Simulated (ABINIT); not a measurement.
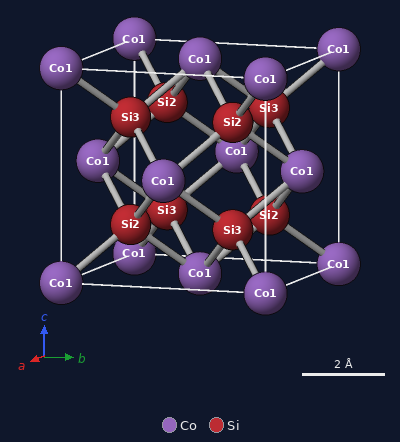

*The input geometry (ball-and-stick view of the cell 4 times as large as that of the calculation, set on its symmetry axes, seen slightly off an axis; atoms are numbered from 1 in the order of the input). An atom can appear more than once, as a periodic image.*

Near neighbours in the periodic cell (some may lie outside the picture): Co has 8 Si at 2.32 Å; Si has 4 Co at 2.32 Å.

**Run report: CoSi2, optical-spectrum calculation (part 1 of 2)**

The run: optical-spectrum calculation of CoSi2 (3 atoms in the cell). Method and program: Kohn-Sham DFT of a periodic cell, LDA, PseudoDojo NC SR LDA v0.4.1 standard, spin-polarised (ABINIT 10.8.3).

The structure derives from an entry of the Crystallography Open Database.

### Input
```
ndtset 3

pp_dirpath "./"
pseudos "Co.upf, Si.upf"

acell 7.1568915705 7.1568915705 7.1568915705
rprim
     0.0000000000     0.7071067812     0.7071067812
     0.7071067812     0.0000000000     0.7071067812
     0.7071067812     0.7071067812     0.0000000000
ntypat 2
znucl 27 14
natom 3
typat 1 2 2
xred
            0.0            0.0            0.0
            3/4            3/4            3/4
            1/4            1/4            1/4

ecut 46.0

ngkpt 6 6 6
nshiftk 4
shiftk
     0.5000000000     0.5000000000     0.5000000000
     0.5000000000     0.0000000000     0.0000000000
     0.0000000000     0.5000000000     0.0000000000
     0.0000000000     0.0000000000     0.5000000000
istwfk *1

ixc 7

occopt 3
tsmear 0.05 eV

nsppol 2
spinat
     0.0000000000     0.0000000000     2.0000000000
     0.0000000000     0.0000000000     0.0000000000
     0.0000000000     0.0000000000     0.0000000000

nstep 80

iomode 3
prteig 0
prtebands 0

nband1 17
tolvrs1 1.0e-12
prtden1 1
prtwf1 0
kptopt1 1

iscf2 -3
getden2 1
nband2 22
nbdbuf2 4
tolwfr2 1.0e-12
nstep2 120
prtden2 0
kptopt2 1

optdriver3 8
wfk_task3 "wfk_optics_fullbz"
getwfk3 2
nband3 18
kptopt3 1
prtevk3 1
inclvkb3 2
```

### File optic.abi
```
&FILES
 ddkfile_1 = 'runo_DS3_1_EVK.nc',
 ddkfile_2 = 'runo_DS3_2_EVK.nc',
 ddkfile_3 = 'runo_DS3_3_EVK.nc',
 wfkfile = 'runo_DS3_WFK.nc'
/
&PARAMETERS
 broadening = 0.001837,
 domega = 0.002,
 maxomega = 0.8,
 scissor = 0.000000,
 tolerance = 0.002
/
&COMPUTATIONS
 num_lin_comp = 1,
 lin_comp = 11,
 num_nonlin_comp = 0
/
```

Hardware: 1 thread of Intel Xeon @ 2.90GHz (Ice Lake), 32 GiB of memory available, shared host.

Run as:
```bash
abinit run.abi > log 2>&1
optic optic.abi > optic.log 2>&1
```

### Output
```
.Version 10.8.3 of ABINIT
 DATASET    1 : space group Fm -3 m (#225); Bravais cF (face-center cubic)
================================================================================
 Values of the parameters that define the memory need for DATASET  1.
     intxc =       0    ionmov =       0      iscf =       7    lmnmax =       6
     lnmax =       6     mgfft =      45  mpssoang =       3    mqgrid =    3001
     natom =       3  nloc_mem =       1    nspden =       2   nspinor =       1
    nsppol =       2      nsym =      48    n1xccc =    2501    ntypat =       2
    occopt =       3   xclevel =       1
       mpw =        3882          nfft =       91125          nkpt =          28
================================================================================
================================================================================

 DATASET    2 : space group Fm -3 m (#225); Bravais cF (face-center cubic)
================================================================================
 Values of the parameters that define the memory need for DATASET  2.
     intxc =       0    ionmov =       0      iscf =      -3    lmnmax =       6
     lnmax =       6     mgfft =      45  mpssoang =       3    mqgrid =    3001
     natom =       3  nloc_mem =       1    nspden =       2   nspinor =       1
    nsppol =       2      nsym =      48    n1xccc =    2501    ntypat =       2
    occopt =       3   xclevel =       1
       mpw =        3882          nfft =       91125          nkpt =          28
================================================================================
================================================================================

 DATASET    3 : space group Fm -3 m (#225); Bravais cF (face-center cubic)
================================================================================
 Values of the parameters that define the memory need for DATASET  3.
     intxc =       0    ionmov =       0      iscf =       7    lmnmax =       6
     lnmax =       6     mgfft =      45  mpssoang =       3    mqgrid =    3001
     natom =       3  nloc_mem =       1    nspden =       2   nspinor =       1
    nsppol =       2      nsym =      48    n1xccc =    2501    ntypat =       2
    occopt =       3   xclevel =       1
       mpw =        3882          nfft =       91125          nkpt =          28
================================================================================
================================================================================

--------------------------------------------------------------------------------
------------- Echo of variables that govern the present computation ------------
--------------------------------------------------------------------------------
 -outvars: echo values of preprocessed input variables --------
            acell      7.1568915705E+00  7.1568915705E+00  7.1568915705E+00 Bohr
              amu      5.89332000E+01  2.80855000E+01
             ecut      4.60000000E+01 Hartree
           getden1          0
           getden2          1
           getden3          0
           getwfk1          0
           getwfk2          0
           getwfk3          2
             iscf1          7
             iscf2         -3
             iscf3          7
              ixc           7
           jdtset        1    2    3
         kptrlatt        6   -6    6     -6    6    6     -6   -6    6
          kptrlen      6.07282387E+01
            natom           3
            nband1         17
            nband2         22
            nband3         18
           nbdbuf1          0
           nbdbuf2          4
           nbdbuf3          0
           ndtset           3
            ngfft          45      45      45
             nkpt          28
           nspden           2
           nsppol           2
            nstep1         80
            nstep2        120
            nstep3         80
             nsym          48
           ntypat           2
           occopt           3
        optdriver1          0
        optdriver2          0
        optdriver3          8
           prtden1          1
           prtden2          0
           prtden3          1
        prtebands           0
           prteig           0
           prtevk1          0
           prtevk2          0
           prtevk3          1
            prtwf1          0
            prtwf2          1
            prtwf3          1
            rprim      0.0000000000E+00  7.0710678120E-01  7.0710678120E-01
                       7.0710678120E-01  0.0000000000E+00  7.0710678120E-01
                       7.0710678120E-01  7.0710678120E-01  0.0000000000E+00
           shiftk      5.00000000E-01  5.00000000E-01  5.00000000E-01
          spgroup         225
           spinat      0.0000000000E+00  0.0000000000E+00  2.0000000000E+00
                       0.0000000000E+00  0.0000000000E+00  0.0000000000E+00
                       0.0000000000E+00  0.0000000000E+00  0.0000000000E+00
           tolvrs1     1.00000000E-12
           tolvrs2     0.00000000E+00
           tolvrs3     0.00000000E+00
           tolwfr1     0.00000000E+00
           tolwfr2     1.00000000E-12
           tolwfr3     0.00000000E+00
           tsmear      1.83746611E-03 Hartree
            typat      1  2  2
         wfk_task1          0
         wfk_task2          0
         wfk_task3          7
           xangst      0.0000000000E+00  0.0000000000E+00  0.0000000000E+00
                       4.0169999973E+00  4.0169999973E+00  4.0169999973E+00
                       1.3389999991E+00  1.3389999991E+00  1.3389999991E+00
            xcart      0.0000000000E+00  0.0000000000E+00  0.0000000000E+00
                       7.5910298427E+00  7.5910298427E+00  7.5910298427E+00
                       2.5303432809E+00  2.5303432809E+00  2.5303432809E+00
             xred      0.0000000000E+00  0.0000000000E+00  0.0000000000E+00
                       7.5000000000E-01  7.5000000000E-01  7.5000000000E-01
                       2.5000000000E-01  2.5000000000E-01  2.5000000000E-01
            znucl       27.00000   14.00000

================================================================================

 chkinp: Checking input parameters for consistency, jdtset=   1.

 chkinp: Checking input parameters for consistency, jdtset=   2.

 chkinp: Checking input parameters for consistency, jdtset=   3.

================================================================================
== DATASET  1 ==================================================================

--- !DatasetInfo
iteration_state: {dtset: 1, }
dimensions: {natom: 3, nkpt: 28, mband: 17, nsppol: 2, nspinor: 1, nspden: 2, mpw: 3882, }
cutoff_energies: {ecut:  46.0, pawecutdg:  -1.0, }
electrons: {nelect:   2.50000000E+01, charge:   0.00000000E+00, occopt:   3.00000000E+00, tsmear:   1.83746611E-03, }
meta: {optdriver: 0, ionmov: 0, optcell: 0, iscf: 7, paral_kgb: 0, }
...

 Exchange-correlation functional for the present dataset will be:
  LDA: Perdew-Wang 92 LSD fit to Ceperley-Alder data - ixc=7
  J.P.Perdew and Y.Wang, PRB 45, 13244 (1992)

 Real(R)+Recip(G) space primitive vectors, cartesian coordinates (Bohr,Bohr^-1):
 R(1)=  0.0000000  5.0606866  5.0606866  G(1)= -0.0988008  0.0988008  0.0988008
 R(2)=  5.0606866  0.0000000  5.0606866  G(2)=  0.0988008 -0.0988008  0.0988008
 R(3)=  5.0606866  5.0606866  0.0000000  G(3)=  0.0988008  0.0988008 -0.0988008
 Unit cell volume ucvol=  2.5921392E+02 bohr^3
 Angles (23,13,12)=  6.00000000E+01  6.00000000E+01  6.00000000E+01 degrees

 getcut: wavevector=  0.0000  0.0000  0.0000  ngfft=  45  45  45
         ecut(hartree)=     46.000   => boxcut(ratio)=   2.01365

--- Pseudopotential description ------------------------------------------------
- pspini: atom type   1  psp file is ./Co.upf
  27.00000  17.00000  201201                  znucl, zion, pspdat
12 -1012 2 -1 1372                            pspcod,pspxc,lmax,lloc,mmax
     nproj     2     2     2

- pspini: atom type   2  psp file is ./Si.upf
  14.00000   4.00000  180309                  znucl, zion, pspdat
12 -1012 2 -1 1510                            pspcod,pspxc,lmax,lloc,mmax
     nproj     2     2     2

   8.06564348E+02                                ecore*ucvol(ha*bohr**3)
--------------------------------------------------------------------------------

================================================================================

--- !BeginCycle
iteration_state: {dtset: 1, }
solver: {iscf: 7, nstep: 80, nline: 4, wfoptalg: 0, }
tolerances: {tolvrs: 1.00E-12, }
...

     iter   Etot(hartree)      deltaE(h)  residm     vres2   difmagsph maxmagsph
 ETOT  1  -160.73249287928    -1.607E+02 2.353E-01 7.194E+02 4.448E-01 4.448E-01
 ETOT  2  -159.17785061994     1.555E+00 8.363E-02 2.575E+04 3.861E-01 5.875E-02
 ETOT  3  -160.79152069659    -1.614E+00 7.045E-03 7.308E+03 6.173E-02 1.205E-01
 ETOT  4  -160.21258324357     5.789E-01 2.912E-03 1.468E+04 1.857E-02 1.019E-01
 ETOT  5  -160.79156567586    -5.790E-01 2.366E-02 7.586E+03 1.628E-02 8.563E-02
 ETOT  6  -161.30746309534    -5.159E-01 1.565E-03 1.336E+03 9.803E-03 7.582E-02
 ETOT  7  -161.39384114259    -8.638E-02 1.868E-03 3.672E+02 5.680E-02 1.902E-02
 ETOT  8  -161.41184580329    -1.800E-02 1.119E-03 1.515E+02 1.071E-03 1.795E-02
 ETOT  9  -161.42395778068    -1.211E-02 2.443E-03 7.553E+00 8.820E-03 9.133E-03
 ETOT 10  -161.42433589221    -3.781E-04 1.211E-03 3.151E+00 3.981E-03 5.152E-03
 ETOT 11  -161.42459780254    -2.619E-04 9.109E-04 7.064E-03 4.935E-03 2.170E-04
 ETOT 12  -161.42459825264    -4.501E-07 3.292E-04 3.162E-03 5.128E-04 2.958E-04
 ETOT 13  -161.42459860632    -3.537E-07 1.641E-04 6.043E-05 2.873E-04 8.482E-06
 ETOT 14  -161.42459861132    -5.001E-09 7.913E-05 3.380E-06 3.049E-05 2.201E-05
 ETOT 15  -161.42459861165    -3.257E-10 6.585E-05 6.204E-07 2.445E-05 2.443E-06
 ETOT 16  -161.42459861171    -5.861E-11 3.492E-05 7.623E-09 1.925E-06 5.174E-07
 ETOT 17  -161.42459861170     8.754E-12 2.831E-05 1.945E-11 7.115E-07 1.941E-07
 ETOT 18  -161.42459861171    -1.157E-11 1.500E-05 5.452E-12 1.515E-07 4.253E-08
 ETOT 19  -161.42459861171    -5.969E-13 1.204E-05 6.992E-14 3.513E-08 0.000E+00

 At SCF step   19       vres2   =  6.99E-14 < tolvrs=  1.00E-12 =>converged.

 Cartesian components of stress tensor (hartree/bohr^3)
  sigma(1 1)=  3.00007398E-04  sigma(3 2)=  0.00000000E+00
  sigma(2 2)=  3.00007398E-04  sigma(3 1)=  0.00000000E+00
  sigma(3 3)=  3.00007398E-04  sigma(2 1)=  0.00000000E+00

--- !ResultsGS
iteration_state: {dtset: 1, }
comment   : Summary of ground state results
lattice_vectors:
- [  0.0000000,   5.0606866,   5.0606866, ]
- [  5.0606866,   0.0000000,   5.0606866, ]
- [  5.0606866,   5.0606866,   0.0000000, ]
lattice_lengths: [   7.15689,    7.15689,    7.15689, ]
lattice_angles: [ 60.000,  60.000,  60.000, ] # degrees, (23, 13, 12)
lattice_volume:   2.5921392E+02
convergence: {deltae: -5.969E-13, res2:  6.992E-14, residm:  1.204E-05, diffor: null, }
etotal    :  -1.61424599E+02
entropy   :   0.00000000E+00
fermie    :   3.42709388E-01
cartesian_stress_tensor: # hartree/bohr^3
- [  3.00007398E-04,   0.00000000E+00,   0.00000000E+00, ]
- [  0.00000000E+00,   3.00007398E-04,   0.00000000E+00, ]
- [  0.00000000E+00,   0.00000000E+00,   3.00007398E-04, ]
pressure_GPa:  -8.8265E+00
xred      :
- [  0.0000E+00,   0.0000E+00,   0.0000E+00, Co]
- [  7.5000E-01,   7.5000E-01,   7.5000E-01, Si]
- [  2.5000E-01,   2.5000E-01,   2.5000E-01, Si]
cartesian_forces: # hartree/bohr
- [ -0.00000000E+00,  -0.00000000E+00,  -0.00000000E+00, ]
- [ -0.00000000E+00,  -0.00000000E+00,  -0.00000000E+00, ]
- [ -0.00000000E+00,  -0.00000000E+00,  -0.00000000E+00, ]
force_length_stats: {min:   0.00000000E+00, max:   0.00000000E+00, mean:   0.00000000E+00, }
...

 Integrated electronic and magnetization densities in atomic spheres:
```
